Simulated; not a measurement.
Si2NH5O2: single-point calculation

Si2NH5O2, computed with RKS B3LYP-D4/def2-TZVPP.

The geometry comes from this level: PBE0-D4/def2-TZVP. Figures and captions count atoms from 1; the log counts them from 0 in places.

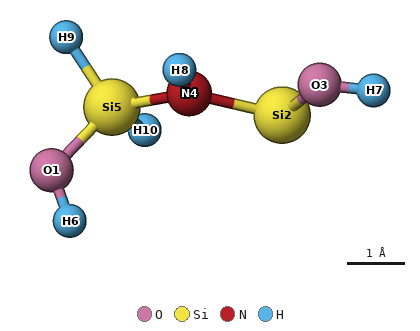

*The structure (ball-and-stick view, seen at a tilt; atoms are numbered from 1 in the order of the input).*

Bond lengths as drawn: H–N 1.02 Å, H–O 0.96 Å, H–Si 1.48 to 1.49 Å, N–Si 1.72 to 1.73 Å and O–Si 1.64 to 1.67 Å.

**The input**
```yaml
crystal:
  periodic: [false, false, false]
  atoms:
    - {symbol: O, position_ang: [-1.928219, 1.474712, -0.454343]}
    - {symbol: Si, position_ang: [1.190666, -1.316085, -0.470917]}
    - {symbol: O, position_ang: [1.219935, -2.498992, 0.701185]}
    - {symbol: N, position_ang: [0.190264, -0.195196, 0.369365]}
    - {symbol: Si, position_ang: [-0.309665, 1.361917, -0.190662]}
    - {symbol: H, position_ang: [-2.313140, 0.888878, -1.107744]}
    - {symbol: H, position_ang: [1.737481, -3.274125, 0.473457]}
    - {symbol: H, position_ang: [-0.126736, -0.483119, 1.290160]}
    - {symbol: H, position_ang: [-0.046433, 2.401827, 0.827405]}
    - {symbol: H, position_ang: [0.468948, 1.589184, -1.435005]}
basis:
  gaussian: {orbitals: def2-TZVPP}
hamiltonian: {xc: {name: B3LYP}, dispersion: d4}
output: {forces: true, orbitals: {seedname: orbitals}}
```

Run on 4 threads of Intel Xeon @ 2.50GHz, 15 GiB of memory available, shared host.

Run as:
```bash
dft run in.yaml --threads 4 --pin off --events-out ev --progress --plain --max-ram 10444MiB
```

**The program's output**
```
Functional definition: B3LYP
  name "B3LYP"
  cite "Stephens, Devlin, Chabalowski & Frisch, J. Phys. Chem. 98, 11623 (1994) doi:10.1021/j100096a001"
  cite "Becke, Phys. Rev. A 38, 3098 (1988) doi:10.1103/PhysRevA.38.3098"
  cite "Lee, Yang & Parr, Phys. Rev. B 37, 785 (1988) doi:10.1103/PhysRevB.37.785"
  cite "Vosko, Wilk & Nusair, Can. J. Phys. 58, 1200 (1980) doi:10.1139/p80-159"
  parameter a0 = 0.2
  parameter ax = 0.72
  parameter ac = 0.81
  exchange = (1 - a0 - ax)*slater_x + ax*b88_x + a0*exact_x
  correlation = (1 - ac)*vwn_rpa_c + ac*lyp_c
1334 factors; their error is unknown
mean field evaluation 1: about -21411.4181 eV, gradient 1.0e2 eV
mean field evaluation 2: about -21363.8885 eV, gradient 1.8e2 eV
mean field evaluation 4: about -21428.3318 eV, gradient 8.5e0 eV
mean field evaluation 8: about -21428.4596 eV, gradient 2.1e-1 eV
mean field evaluation 16: about -21428.4899 eV, gradient 2.1e-4 eV
mean field -21428.48992026 eV, -787.4824798176 hartree, gradient 6.8e-5 eV, S^2 0.000000; 0 other end points of the search recorded, 0 dependent functions left out
the calculation of the forces begins
reference -21428.49019144 eV, -787.4824897830 hartree; 28, 28 occupied and 219, 219 virtual orbitals, 1334 factors
Total energy: -21428.86964032 eV, -787.4964342722 hartree
Atom 0 at    -1.928219     1.474712    -0.454343 Å, force    -0.117538    -0.000085    -0.039483 eV/Å
Atom 1 at     1.190666    -1.316085    -0.470917 Å, force     0.072122     0.020210    -0.173317 eV/Å
Atom 2 at     1.219935    -2.498992     0.701185 Å, force     0.035387    -0.153965     0.089203 eV/Å
Atom 3 at     0.190264    -0.195196     0.369365 Å, force    -0.050801     0.054168     0.055146 eV/Å
Atom 4 at    -0.309665     1.361917    -0.190662 Å, force     0.192871     0.184027     0.031029 eV/Å
Atom 5 at    -2.313140     0.888878    -1.107744 Å, force    -0.065686    -0.004641    -0.016778 eV/Å
Atom 6 at     1.737481    -3.274125     0.473457 Å, force     0.004019    -0.046068     0.040126 eV/Å
Atom 7 at    -0.126736    -0.483119     1.290160 Å, force    -0.000980     0.003022    -0.002281 eV/Å
Atom 8 at    -0.046433     2.401827     0.827405 Å, force    -0.013014    -0.059230    -0.070412 eV/Å
Atom 9 at     0.468948     1.589184    -1.435005 Å, force    -0.056379     0.002560     0.086767 eV/Å
Dipole moment:     0.031825    -0.360664    -0.060742 e Å
```

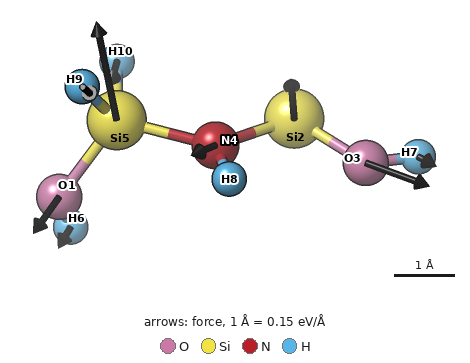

*Forces on the atoms as black arrows (ball-and-stick view, seen at a tilt; atoms are numbered from 1 in the order of the input); the smallest are left out.*

The largest act on Si5 (0.27 eV/Å); Si2 (0.19 eV/Å); O3 (0.18 eV/Å); O1 (0.12 eV/Å), among others. The geometry is not a stationary point of this energy.

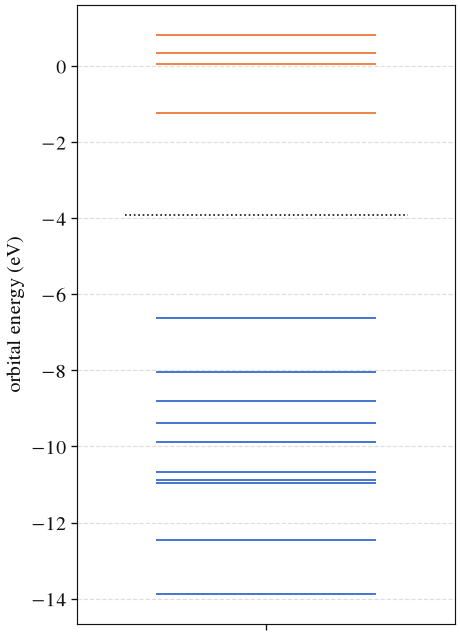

*Orbital energies near the frontier; the dotted line parts filled from empty levels, and levels within 0.02 eV of each other stand side by side.*

Highest filled −6.61 eV, lowest empty −1.24 eV, 5.37 eV apart.

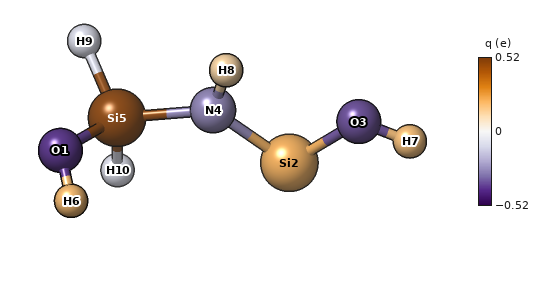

*Mulliken charges, as the colour of each atom (ball-and-stick view, seen at a tilt; atoms are numbered from 1 in the order of the input).*

By element: O −0.39 to −0.36, Si +0.23 to +0.50, N −0.28 and H −0.09 to +0.18 e.

**Results in brief**

- outcome: converged
- total energy: −21428.8696 eV
- mean-field energy: −21428.4902 eV
- dispersion energy: −0.3794 eV
- SCF solution under orbital rotations: stable
- HOMO: −6.61 eV
- LUMO: −1.24 eV
- largest force (length of the vector): 0.268 eV/Å
- dipole moment: 1.76 D
- wall time: 4 s (CPU time 15 s)
- peak memory: 0.7 GiB
